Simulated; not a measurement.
# TiNCl+ (doublet): inputs that go wrong

2 inputs are run for TiNCl+ (doublet) as typed; the log has to tell whether the result can be used and what must change.

Computed with an electronic-structure code, Gaussian basis. Level: the settings change from run to run.

9 further runs of the same task are left out: 3 that didn't finish, 6 set aside as unsound or not needed. Runs told in other sessions of the task aren't counted.

## Step 1: What is computed

The geometry is a PBE0/def2-TZVP stationary point (not a proven minimum) of the parent state, kept for this charge and spin.

3 atoms, charge 1, spin multiplicity 2.

Atoms are counted from 1 here; the program's logs count them from 0.

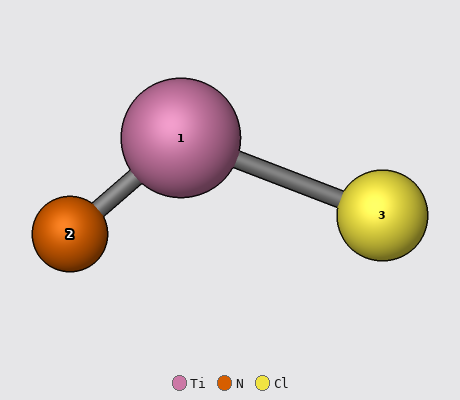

The geometry (titanium pink, nitrogen orange, chlorine yellow); atoms are numbered from 1 in the order of the file.

## Step 2: Attempt 1

Input file in.yaml:

```yaml
crystal:
  periodic: [false, false, false]
  atoms:
    - {symbol: Ti, position_ang: [0.000000, -0.356338, -0.660404]}
    - {symbol: N, position_ang: [0.000000, 0.806371, -1.677793]}
    - {symbol: Cl, position_ang: [0.000000, 0.162532, 1.554506]}
basis:
  gaussian: {orbitals: def2-SVP}
total_charge: 1
magnetization: {spin_polarized: false, initial_magnetization: 1}
correlation: {method: sc_nevpt2, electrons: outside_noble_gas, active_space: {window: {electrons: 40, orbitals: 30}}}
```

On the command line:

```bash
> dft run in.yaml --threads 1 --pin off --events-out ev --progress --plain --max-ram 2393MiB
```

Log:

```text
Functional definition: HF
  name "HF"
  cite "Fock, Z. Phys. 61, 126 (1930) doi:10.1007/BF01340294"
  parent pbe
  exchange = exact_x
  correlation = 0
652 factors; integrals over basis functions are off by at most 7.6e-4 eV
mean field evaluation 1: about -37041.1121 eV, gradient 6.4e1 eV
mean field evaluation 2: about -37041.2168 eV, gradient 6.4e1 eV
mean field evaluation 4: about -37053.1155 eV, gradient 1.5e1 eV
mean field evaluation 8: about -37053.8744 eV, gradient 8.7e-1 eV
mean field evaluation 16: about -37053.9685 eV, gradient 2.7e-1 eV
mean field evaluation 32: about -37053.1823 eV, gradient 3.3e0 eV
mean field evaluation 64: about -37052.5870 eV, gradient 1.4e1 eV
mean field evaluation 96: about -37053.8528 eV, gradient 8.5e-1 eV
mean field evaluation 128: about -37053.6106 eV, gradient 7.9e0 eV
mean field evaluation 160: about -37043.1544 eV, gradient 2.3e1 eV
mean field evaluation 192: about -37053.7398 eV, gradient 1.3e0 eV
mean field evaluation 224: about -37053.9846 eV, gradient 2.2e-4 eV
mean field -37053.98460661 eV, -1361.7088182000 hartree, gradient 3.2e-6 eV, S^2 0.750000; 11 other end points of the search recorded, 0 dependent functions left out
reference -37053.98460661 eV, -1361.7088182000 hartree; 23, 22 occupied and 40, 41 virtual orbitals, 652 factors
Error: 40 electrons in 30 orbitals form no window around the highest filled level of the reference
```

Wall time 7 s (1 thread of Arm Neoverse V1, shared host).

**Diagnosis.** The run stopped with an error. The active window can't be built from these electrons and orbitals. Fix: choose counts that fit the spin, the electrons and the basis.

## Step 3: Attempt 2

Input file in.yaml:

```yaml
crystal:
  periodic: [false, false, false]
  atoms:
    - {symbol: Ti, position_ang: [0.000000, -0.356338, -0.660404]}
    - {symbol: N, position_ang: [0.000000, 0.806371, -1.677793]}
    - {symbol: Cl, position_ang: [0.000000, 0.162532, 1.554506]}
basis:
  gaussian: {orbitals: STO-3G}
total_charge: 1
magnetization: {spin_polarized: false, initial_magnetization: 1}
hamiltonian: {xc: r2scan}
correlation: {active_space: {window: {electrons: 3, orbitals: 3}}}
accuracy: high
```

The command is unchanged.

Log:

```text
Error: invalid value for `correlation.active_space`: it starts from restricted Hartree–Fock orbitals; set hamiltonian.xc: hf without magnetization.spin_polarized
```

It took 0.03 s on 1 thread of Arm Neoverse V1, shared host.

**Diagnosis.** The run was refused. An active space is asked on a functional's orbitals. Cure: start from Hartree-Fock.

## Step 4: How the runs ended

```
attempt                   level                ended                                                               cause    time
      1  NEVPT2(40,30)/def2-SVP  stopped by an error  the active window can't be built from these electrons and orbitals     7 s
      2      CASSCF(3,3)/STO-3G              refused                 an active space is asked on a functional's orbitals  0.03 s
```

1 stopped by an error, 1 refused.
